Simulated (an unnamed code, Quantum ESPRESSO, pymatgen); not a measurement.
# RbAlF4: a ladder of relaxations against experiment

A determination of RbAlF4 (doi:10.1088/0022-3719/15/2/004, 1982; from the Crystallography Open Database) has the symmetry P4/mbm by its coordinates and, in the standard setting, a = 5.1227 Å, c = 6.2815 Å; the temperature isn't stated. Of 1 other database entry left by a screen for date, conditions and known doubts (one for each paper, copies merged, outliers from papers on other subjects dropped), 1 agrees within 0.3 % on the edges; its volume differs by +0.1 %. The database also has entries of this formula in Pmmn, P4/mmm and I-4c2, which weren't examined. The runs start from another database entry of the same phase, not among these (a = 5.1375 Å, c = 6.2912 Å). The calculations give a static lattice, without the thermal and zero-point expansion that the measured cell holds, so a cell somewhat smaller than measured can be the better one. How near does each level of theory come, and at what cost?

Main program and level: unnamed code; plane-wave DFT, scalar-relativistic, without spin-orbit coupling; levels PBEsol, LDA, PBEsol-D3(BJ) and r2SCAN+rVV10, program as each step says.

### 1. Set-up

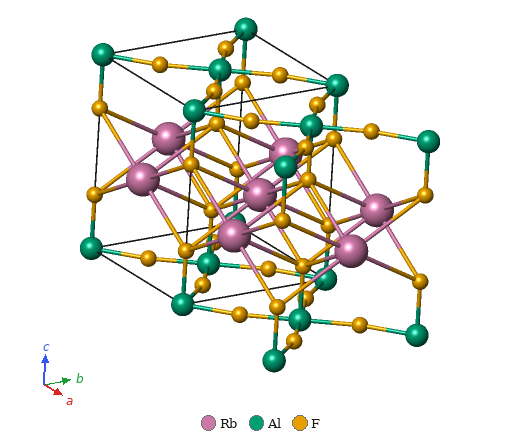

The starting structure, seen slightly off an axis (rubidium pink, aluminium teal, fluorine orange). 2×1×1 cells are drawn. Some periodic images of atoms are drawn too.

### 2. PBEsol, the base run

The work starts with PBEsol at the base settings of this series. The cutoff is 420 eV.

input.yaml reads:

```yaml
crystal:
  lattice:
    - [5.1375, 0.0, 0.0]
    - [0.0, 5.1375, 0.0]
    - [0.0, 0.0, 6.2912]
  atoms:
    - { symbol: Rb, position: [0.0, 0.5, 0.5] }
    - { symbol: Rb, position: [0.5, 0.0, 0.5] }
    - { symbol: Al, position: [0.0, 0.0, 0.0] }
    - { symbol: Al, position: [0.5, 0.5, 0.0] }
    - { symbol: F, position: [0.2801, 0.2199, 0.0] }
    - { symbol: F, position: [0.7801, 0.2801, 0.0] }
    - { symbol: F, position: [0.7199, 0.7801, 0.0] }
    - { symbol: F, position: [0.2199, 0.7199, 0.0] }
    - { symbol: F, position: [0.0, 0.0, 0.2771] }
    - { symbol: F, position: [0.5, 0.5, 0.7229] }
    - { symbol: F, position: [0.0, 0.0, 0.7229] }
    - { symbol: F, position: [0.5, 0.5, 0.2771] }
kpoints:
  mp_grid: { grid: [5, 5, 4] }
scf:
  occupations: { method: fermi_dirac, width: 0.05 }
hamiltonian:
  xc: pbesol
  pseudopotentials: { kind: paw, paw: { folder: soft_1 }, xc_functional: pbe }
relax:
  f_tol: 0.01
  max_steps: 60
  cell: { stress_tol: 0.02 }
output:
  forces: true
  stress: true
```

Launch:

```
$ dft run input.yaml --threads 4 --pin off --max-ram 8192MiB --backend cpu --events-out ev --progress --plain --runs-dir out
```

Numbers of over 12 decimals in the logs are rounded to 6 here.

Log:

```text
Engine: dft, x86_64-unknown-linux-gnu
Pseudopotentials: kind: paw
Pseudopotential: Rb, paw, valence charge 9, recommended cutoff 420 eV (normal), soft_1/Rb.paw
Pseudopotential: Al, paw, valence charge 3, recommended cutoff 420 eV (normal), soft_1/Al.paw
Pseudopotential: F, paw, valence charge 7, recommended cutoff 420 eV (normal), soft_1/F.paw
Functional definition: PBEsol
  exchange = pbesol_x
  correlation = pbesol_c
Crystal: 12 atoms, lattice volume = 166.049 Å³
Basis set: ecut = 420 eV, 3237 PW (Γ), exchange–correlation on 72×72×90 points (8 copies of the dense FFT grid, shifted against one another)
Bands: 52, of which v1, the nominal top of the filled ones, is band 40 counted from 1 (39 counted from 0)
Symmetry: 16 space group operations
Space group: P4/mbm (ITA 127), of the structure as read, at distance tolerance 5.5e-5 Å
k-points: 18 of 100
Non-local potential: Rb, projectors of the file, l = 0: 3, l = 1: 2, l = 2: 2
Non-local potential: Al, projectors of the file, l = 0: 2, l = 1: 2, l = 2: 1
Non-local potential: F, projectors of the file, l = 0: 2, l = 1: 2, l = 2: 1
PAW form: soft (Blöchl's): semilocal exchange-correlation on the pseudo side does not see the compensation charge
PAW frozen core: Rb, regenerated for the run's functional, and the local potential with it (the file was generated under x = pbe(κ = 0.804, μ = 0.219515), c = pbe(β = 0.066725))
PAW frozen core: Al, regenerated for the run's functional, and the local potential with it (the file was generated under x = pbe(κ = 0.804, μ = 0.219515), c = pbe(β = 0.066725))
PAW frozen core: F, regenerated for the run's functional, and the local potential with it (the file was generated under x = pbe(κ = 0.804, μ = 0.219515), c = pbe(β = 0.066725))
PAW one-centre angular grid: Rb, 110 points (default); XC on 64 Gauss nodes
PAW one-centre angular grid: Al, 110 points (default); XC on 64 Gauss nodes
PAW one-centre angular grid: F, 110 points (default); XC on 64 Gauss nodes
Initial density: superposition of atomic densities (chi_scale 0.1, normalization cell, long waves kept (reshape's long-wave potential 0.31 eV rms))
Initial wavefunctions: pseudopotential atomic-orbital guess
Functional: x = pbesol(κ = 0.804, μ = 0.123457), c = pbesol(β = 0.046)
SCF iter   1: F=—  HF=-13912.088912 eV  |F-HF|=—  |Δ(HF+E_count)|=         —  Δρ=6.86e-2  dr2=1.65e1  ethr=3.10e-3  ⟨swp⟩=8.7  Hψ=4572  notcnv=0  defer=3
preconditioner: auto → Resta (q_TF=auto, 2.416 Å⁻¹)  ε∞=4.0  [insulator: Δε(μ)=2.264 eV  Ē_g=14.549 eV  σ=0.050 eV  W_gap=1.00  n_scr=36 (ndim 8)  ℏωp=25.1 eV  f_vac=0.000  D(μ)=0.00/eV (n_scr^D=0)  ε∞_Penn≈4.0]
SCF iter   2: F=—  HF=-13907.437343 eV  |F-HF|=—  |Δ(HF+E_count)|=    4.65e0  Δρ=3.08e-2  dr2=5.59e0  ethr=3.10e-3  ⟨swp⟩=3.1  Hψ=2042  notcnv=0  defer=94
SCF iter   3: F=—  HF=-13905.159824 eV  |F-HF|=—  |Δ(HF+E_count)|=    2.28e0  Δρ=2.49e-2  dr2=1.26e0  ethr=3.10e-3  ⟨swp⟩=3.3  Hψ=2163  notcnv=0  defer=89
SCF iter   4: F=—  HF=-13904.678834 eV  |F-HF|=—  |Δ(HF+E_count)|=   4.81e-1  Δρ=6.94e-3  dr2=1.39e-1  ethr=1.58e-3  ⟨swp⟩=3.6  Hψ=1723  notcnv=0  defer=90
SCF iter   5: F=—  HF=-13904.643082 eV  |F-HF|=—  |Δ(HF+E_count)|=   3.58e-2  Δρ=2.38e-3  dr2=6.37e-3  ethr=1.73e-4  ⟨swp⟩=4.1  Hψ=1893  notcnv=0  defer=88
SCF iter   6: F=—  HF=-13904.645709 eV  |F-HF|=—  |Δ(HF+E_count)|=   2.63e-3  Δρ=2.07e-3  dr2=4.04e-3  ethr=7.96e-6  ⟨swp⟩=2.0  Hψ=1825  notcnv=0  defer=88
SCF iter   7: F=—  HF=-13904.644947 eV  |F-HF|=—  |Δ(HF+E_count)|=   7.62e-4  Δρ=3.27e-4  dr2=1.73e-4  ethr=5.05e-6  ⟨swp⟩=2.0  Hψ=1456  notcnv=0  defer=88
SCF iter   8: F=—  HF=-13904.645035 eV  |F-HF|=—  |Δ(HF+E_count)|=   8.83e-5  Δρ=6.51e-5  dr2=8.22e-6  ethr=2.16e-7  ⟨swp⟩=2.0  Hψ=1447  notcnv=0  defer=88
SCF iter   9: F=—  HF=-13904.644426 eV  |F-HF|=—  |Δ(HF+E_count)|=   6.09e-4  Δρ=1.39e-5  dr2=4.15e-7  ethr=1.03e-8  ⟨swp⟩=2.0  Hψ=1540  notcnv=0  defer=88
SCF iter  10: F=-13904.644426 eV  HF=-13904.644426 eV  |F-HF|=1.97e-8  |Δ(HF+E_count)|=   4.33e-7  Δρ=2.38e-6  dr2=8.32e-9  ethr=1.25e-10  ⟨swp⟩=5.0  Hψ=3301  notcnv=0
SCF 1 converged in 10 iterations: F = -13904.644426 eV  dr2 = 8.32e-9
  greatest PAW one-centre occupation: 0.973 electrons in one spin orbital (limit 2), on the Rb atom at site 1 (counted from 0), in its partial waves of l = 0
relax step   1: F+E_penalty+E_count = -13904.64442606 eV  Δ(F+E_penalty+E_count) = +0.000e0 eV  max|allowed force component| = 5.909e-1 eV/Å  Δτ_max = 0.0000 Å  P = +1.837 GPa  Ω = 166.049 Å³  (10 SCF iters, dr2 threshold 1.00e-7 eV, accepted)
[... from here on, the SCF cycles and remarks between the steps are left out ...]
relax step   2: F+E_penalty+E_count = -13904.66958332 eV  Δ(F+E_penalty+E_count) = -2.516e-2 eV  max|allowed force component| = 2.421e-1 eV/Å  Δτ_max = 0.0350 Å  P = +1.532 GPa  Ω = 164.292 Å³  energy of the carried Pulay correction = +3.690e-3 eV  (5 SCF iters, dr2 threshold 1.20e-6 eV, accepted)
relax step   3: F+E_penalty+E_count = -13904.68151343 eV  Δ(F+E_penalty+E_count) = -1.193e-2 eV  max|allowed force component| = 9.443e-2 eV/Å  Δτ_max = 0.0064 Å  P = +0.417 GPa  Ω = 166.312 Å³  energy of the carried Pulay correction = -5.493e-4 eV  (5 SCF iters, dr2 threshold 1.20e-6 eV, accepted)
relax step   4: F+E_penalty+E_count = -13904.68728070 eV  Δ(F+E_penalty+E_count) = -5.767e-3 eV  max|allowed force component| = 3.283e-2 eV/Å  Δτ_max = 0.0259 Å  P = +0.239 GPa  Ω = 166.133 Å³  energy of the carried Pulay correction = -1.738e-4 eV  (5 SCF iters, dr2 threshold 1.20e-6 eV, accepted)
relax step   5: F+E_penalty+E_count = -13904.69223545 eV  Δ(F+E_penalty+E_count) = -4.955e-3 eV  max|allowed force component| = 7.687e-2 eV/Å  Δτ_max = 0.0909 Å  P = -0.301 GPa  Ω = 165.417 Å³  energy of the carried Pulay correction = +1.324e-3 eV  (7 SCF iters, dr2 threshold 5.63e-7 eV, accepted)
relax step   6: F+E_penalty+E_count = -13904.69413974 eV  Δ(F+E_penalty+E_count) = -1.904e-3 eV  max|allowed force component| = 1.830e-3 eV/Å  Δτ_max = 0.0245 Å  P = +0.001 GPa  Ω = 165.497 Å³  energy of the carried Pulay correction = +1.156e-3 eV  (5 SCF iters, dr2 threshold 8.17e-7 eV, accepted)
relax step   7: F+E_penalty+E_count = -13904.69309420 eV  Δ(F+E_penalty+E_count) = +1.046e-3 eV  max|allowed force component| = 1.778e-3 eV/Å  Δτ_max = 0.0000 Å  P = -0.009 GPa  Ω = 165.497 Å³  stress off target by 2.07e-2 GPa  SCF on the basis re-selected at this cell (its energy is not comparable with the rows above)  (6 SCF iters)
relax step   8: F+E_penalty+E_count = -13904.69307670 eV  Δ(F+E_penalty+E_count) = +1.751e-5 eV  max|allowed force component| = 4.755e-4 eV/Å  Δτ_max = 0.0016 Å  P = +0.001 GPa  Ω = 165.509 Å³  energy of the carried Pulay correction = -2.465e-5 eV  (5 SCF iters, dr2 threshold 1.07e-9 eV, accepted)
relax step   9: F+E_penalty+E_count = -13904.69313060 eV  Δ(F+E_penalty+E_count) = -5.391e-5 eV  max|allowed force component| = 4.829e-4 eV/Å  Δτ_max = 0.0000 Å  P = +0.001 GPa  Ω = 165.509 Å³  stress off target by 2.79e-3 GPa  SCF on the basis re-selected at this cell (its energy is not comparable with the rows above)  (5 SCF iters)
basis re-selected at this cell: Δ(F+E_penalty+E_count) = -5.391e-5 eV, ΔP = +0.000 GPa vs the last step (what re-selecting the basis moved, of the pressure what is left beyond the Pulay correction that the steps carried, after the strain that the cell walked since its last selection, with what the two solves' SCF thresholds leave and, on support functions, any second-order correction that the steps lacked; it is no m [...]
SCF converged after 5 iterations
Free energy (F): -13904.693131 eV
Harris-Foulkes:  -13904.693131 eV  (|F-HF|=1.46e-11)
Internal energy: -13904.693131 eV  (E = F + TS)
E sigma→0 (E₀):  -13904.693131 eV
Fermi energy:    5.615087 eV
--- Per-component energies (eV) ---
  E_band       = -423.557776
  E_kinetic    = 2003.467259
  E_local      = -6019.468876  (includes V_loc(G=0)·N_el)
  E_nonlocal   = 1096.510652
  E_hartree    = 2137.653134
  E_xc         = -932.692249
  E_vxc        = -1106.376557  (∫ρ·V_xc dr)
  E_paw        = -7647.055803  (= ΣΔE_a)
  E_vpaw       = -673.002104  (= ΣTr[D̂ρ^β])
  E_aug_tail   = 0.005639  (compensation charges beyond the density's cutoff)
  E_ewald      = -4543.738049
  E_core_change = 0.625162  (= ΣΔE_core)
  E_smearing   = -0.000000  (= −TS)
  E_closure    = -0.000000  (closes the sum)
  Σ components = -13904.693131   (vs F -13904.693131, Δ=0.00e0)
--- Forces (eV/Å), atoms counted from 1 ---
  atom   1  Rb     0.00000000     0.00000000     0.00000000
  atom   2  Rb     0.00000000     0.00000000     0.00000000
  atom   3  Al     0.00000000     0.00000000     0.00000000
  atom   4  Al     0.00000000     0.00000000     0.00000000
  atom   5  F     -0.00022145     0.00022145     0.00000000
  atom   6  F     -0.00022145    -0.00022145     0.00000000
  atom   7  F      0.00022145    -0.00022145     0.00000000
  atom   8  F      0.00022145     0.00022145     0.00000000
  atom   9  F      0.00000000     0.00000000     0.00048294
  atom  10  F      0.00000000     0.00000000    -0.00048294
  atom  11  F      0.00000000     0.00000000    -0.00048294
  atom  12  F      0.00000000     0.00000000     0.00048294
  max |Σ_I F_I| component: 8.85e-19 eV/Å
--- Stress (GPa, compression-positive) ---
        0.000626       0.000000       0.000000
        0.000000       0.000626       0.000000
        0.000000       0.000000       0.002786
  P = ⅓ Tr σ = 0.0013 GPa (0.013 kbar)
--- Relaxed structure (7 steps of the walk, 7 accepted, 2 SCFs on fresh bases) ---
  F+E_penalty+E_count = -13904.69313060 eV   max|allowed force component| = 4.829e-4 eV/Å   (the final SCF, on the basis selected at the relaxed cell)
  cell:  # Å, volume = 165.5086 Å³
    - [5.128792, 0, 0.0]
    - [0, 5.128792, 0.0]
    - [0.0, 0.0, 6.292022]
  atoms:
    - { symbol: Rb, position: [0, 0.5, 0.5] }
    - { symbol: Rb, position: [0.5, 0, 0.5] }
    - { symbol: Al, position: [0, 0, 0] }
    - { symbol: Al, position: [0.5, 0.5, 0] }
    - { symbol: F, position: [0.294273, 0.205727, 0] }
    - { symbol: F, position: [0.794273, 0.294273, 0] }
    - { symbol: F, position: [0.705727, 0.794273, 0] }
    - { symbol: F, position: [0.205727, 0.705727, 0] }
    - { symbol: F, position: [0, 0, 0.281390] }
    - { symbol: F, position: [0.5, 0.5, 0.718610] }
    - { symbol: F, position: [0, 0, 0.718610] }
    - { symbol: F, position: [0.5, 0.5, 0.281390] }
```

Elapsed: 18 s, on 4 threads of Intel Xeon Platinum 8375C at 2.90GHz (Ice Lake), shared host; peak memory 0.62 GiB; 66 s of CPU time.

The PAW files were generated with PBE; the program regenerates their frozen core and local potential for this functional.

Step by step:

```csv
step,energy less that of the first step (eV),largest force component (eV/Å),pressure (GPa),volume (Å³)
1,0.0000,0.5909,1.84,166.05
2,-0.0252,0.2421,1.53,164.29
3,-0.0371,0.0944,0.42,166.31
4,-0.0429,0.0328,0.24,166.13
5,-0.0478,0.0769,-0.30,165.42
6,-0.0497,0.0018,0.00,165.50
7*,-0.0487,0.0018,-0.01,165.50
8,-0.0487,0.0005,0.00,165.51
9*,-0.0487,0.0005,0.00,165.51
```

Relaxation steps marked * repeat the geometry before them on a plane-wave basis chosen anew for their cell, so energy and pressure can jump there.

The run keeps the 16 symmetry operations that it works with, so distortions that break them were not tested.

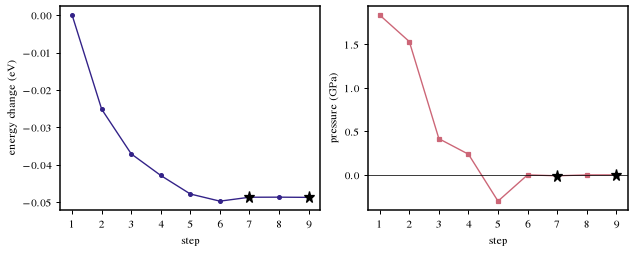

Energy and pressure along the relaxation. Stars mark steps on a basis chosen anew.

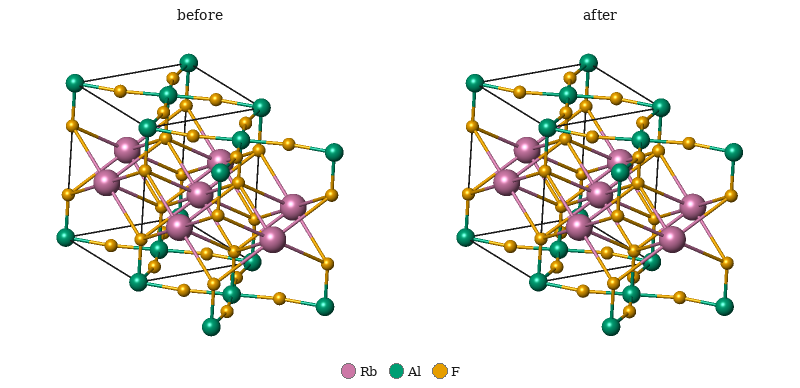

The structure before and after the relaxation, drawn at the same scale.

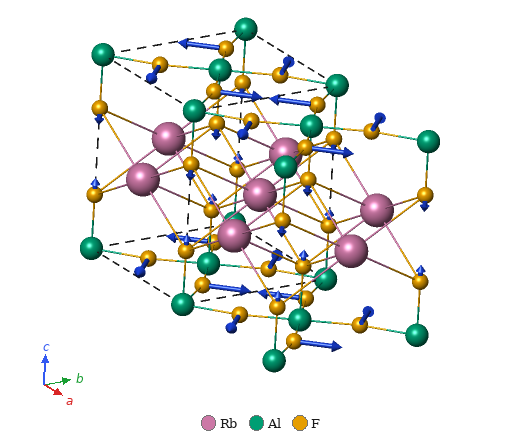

Displacements in the relaxation, exaggerated, measured against the changing cell; the longest in the cell stands for 0.10 Å. 2×1×1 cells are drawn. Some periodic images of atoms are drawn too.

```csv
"conventional cell, symmetrised",before,after,change
a (Å),5.138,5.129,-0.2 %
b (Å),5.138,5.129,-0.2 %
c (Å),6.291,6.292,+0.0 %
volume (Å³/atom),13.84,13.79,-0.3 %
```

The atoms that moved most (Å, as changes of fractional coordinates times the final cell):

```csv
atom,dx,dy,dz,length
F8,-0.073,-0.073,0.000,0.103
F5,0.073,-0.073,0.000,0.103
F7,-0.073,0.073,0.000,0.103
F6,0.073,0.073,0.000,0.103
F12,0.000,0.000,0.027,0.027
F9,0.000,0.000,0.027,0.027
F11,0.000,0.000,-0.027,0.027
F10,0.000,0.000,-0.027,0.027
```

The relaxed structure:

```
Rb Al F
1.0
     5.12879    0.00000    0.00000
     0.00000    5.12879    0.00000
     0.00000    0.00000    6.29202
Rb Al F
2 2 8
Direct
  0.00000 0.50000 0.50000
  0.50000 0.00000 0.50000
  0.00000 0.00000 0.00000
  0.50000 0.50000 0.00000
  0.29427 0.20573 0.00000
  0.79427 0.29427 0.00000
  0.70573 0.79427 0.00000
  0.20573 0.70573 0.00000
  0.00000 0.00000 0.28139
  0.50000 0.50000 0.71861
  0.00000 0.00000 0.71861
  0.50000 0.50000 0.28139
```

Conventional cell: a = 5.1288 Å (+0.12 %), c = 6.2920 Å (+0.17 %); volume 13.792 Å³ an atom.

PBEsol: volume error +0.4 %.

### 3. LDA

LDA binds too strongly as a rule, so it should give a small cell.

Edit input.yaml of step 2 so:

```diff
@@ -23,3 +23,3 @@
 hamiltonian:
-  xc: pbesol
+  xc: lda
   pseudopotentials: { kind: paw, paw: { folder: soft_1 }, xc_functional: pbe }
```

Log:

```text
[...]
Crystal: 12 atoms, lattice volume = 166.049 Å³
Basis set: ecut = 420 eV, 3237 PW (Γ)
Bands: 52, of which v1, the nominal top of the filled ones, is band 40 counted from 1 (39 counted from 0)
Symmetry: 16 space group operations
[...]
k-points: 18 of 100
[...]
- { symbol: Al, position: [0.5, 0.5, 0.0] }
    - { symbol: F, position: [0.303995, 0.196005, 0.0] }
    - { symbol: F, position: [0.803995, 0.303995, 0.0] }
    - { symbol: F, position: [0.696005, 0.803995, 0.0] }
    - { symbol: F, position: [0.196005, 0.696005, 0.0] }
    - { symbol: F, position: [0, 0, 0.285170] }
    - { symbol: F, position: [0.5, 0.5, 0.714830] }
    - { symbol: F, position: [0, 0, 0.714830] }
    - { symbol: F, position: [0.5, 0.5, 0.285170] }
[key lines of the parts left out:]
SCF converged after 4 iterations
Free energy (F): -13736.296891 eV
Fermi energy:    6.081028 eV
P = ⅓ Tr σ = -0.0019 GPa (-0.019 kbar)
```

Elapsed: 21 s, on 4 threads; peak memory 0.62 GiB.

Conventional cell: a = 5.0138 Å (-2.13 %), c = 6.1445 Å (-2.18 %); volume 12.872 Å³ an atom.

LDA: volume error -6.3 %, against +0.4 % for PBEsol; the edges move by 2.34 % at most.

### 4. PBEsol (QE, GBRV)

Another program, Quantum ESPRESSO, with other potentials tests how much of the PBEsol result belongs to the implementation.

pw.in reads:

```
&control
  calculation = 'vc-relax'
  pseudo_dir = './'
  outdir = './tmp'
  disk_io = 'none'
  tstress = .true.
  tprnfor = .true.
  forc_conv_thr = 3.89e-04
  etot_conv_thr = 1.0e-4
  nstep = 60
/
&system
  ibrav = 0
  nat = 12
  ntyp = 3
  ecutwfc = 40
  ecutrho = 240
  occupations = 'smearing'
  smearing = 'fd'
  degauss = 0.00367
/
&electrons
  conv_thr = 6.0e-08
  mixing_beta = 0.4
  electron_maxstep = 120
/
&ions
/
&cell
  press_conv_thr = 0.15
/
ATOMIC_SPECIES
  Rb 85.468 rb_pbesol_v1.uspp.F.UPF
  Al 26.982 al_pbesol_v1.uspp.F.UPF
  F 18.998 f_pbesol_v1.4.uspp.F.UPF
CELL_PARAMETERS angstrom
  5.13750000 0.00000000 0.00000000
  0.00000000 5.13750000 0.00000000
  0.00000000 0.00000000 6.29120000
ATOMIC_POSITIONS crystal
  Rb 0.00000000 0.50000000 0.50000000
  Rb 0.50000000 0.00000000 0.50000000
  Al 0.00000000 0.00000000 0.00000000
  Al 0.50000000 0.50000000 0.00000000
  F 0.28010000 0.21990000 0.00000000
  F 0.78010000 0.28010000 0.00000000
  F 0.71990000 0.78010000 0.00000000
  F 0.21990000 0.71990000 0.00000000
  F 0.00000000 0.00000000 0.27710000
  F 0.50000000 0.50000000 0.72290000
  F 0.00000000 0.00000000 0.72290000
  F 0.50000000 0.50000000 0.27710000
K_POINTS automatic
  5 5 4 0 0 0
```

Launch:

```
$ OMP_NUM_THREADS=1 mpirun -n 4 pw.x -nk 4 -in pw.in > pw.x.log
```

Log:

```text
Program PWSCF v.7.5 starts

     This program is part of the open-source Quantum ESPRESSO suite
     for quantum simulation of materials; please cite
         "P. Giannozzi et al., J. Phys.:Condens. Matter 21 395502 (2009);
         "P. Giannozzi et al., J. Phys.:Condens. Matter 29 465901 (2017);
         "P. Giannozzi et al., J. Chem. Phys. 152 154105 (2020);
          URL
     in publications or presentations arising from this work. More details at

[...]
0.00000000  -0.00000287   0.00000000            0.00       -0.42        0.00
   0.00000000   0.00000000  -0.00000232            0.00        0.00       -0.34

     Message from routine punch:
     Nothing written, as per user request (disk_io='none')

     [... timings left out ...]
=------------------------------------------------------------------------------=
   JOB DONE.
=------------------------------------------------------------------------------=
[key lines of the parts left out:]
!    total energy              =    -509.36972970 Ry
the Fermi energy is     5.6167 ev
convergence has been achieved in  10 iterations
```

Conventional cell: a = 5.1208 Å (-0.04 %), c = 6.2868 Å (+0.09 %); volume 13.738 Å³ an atom.

PBEsol (QE, GBRV): volume error 0.0 %, against +0.4 % for PBEsol; the edges move by 0.15 % at most.

(Part 1 of 2 ends here.)

[Logs are printed without paths, hosts, clocks, repeated set-up lines and the standing remarks that a program may print on its own settings, such as how far it seeks lower states.]

[Hosts, paths, dates, database ids (printed as entryN), source tags and the programs' standing remarks are cut or masked in the printed files.]

[Quantum ESPRESSO's closing line is left out.]
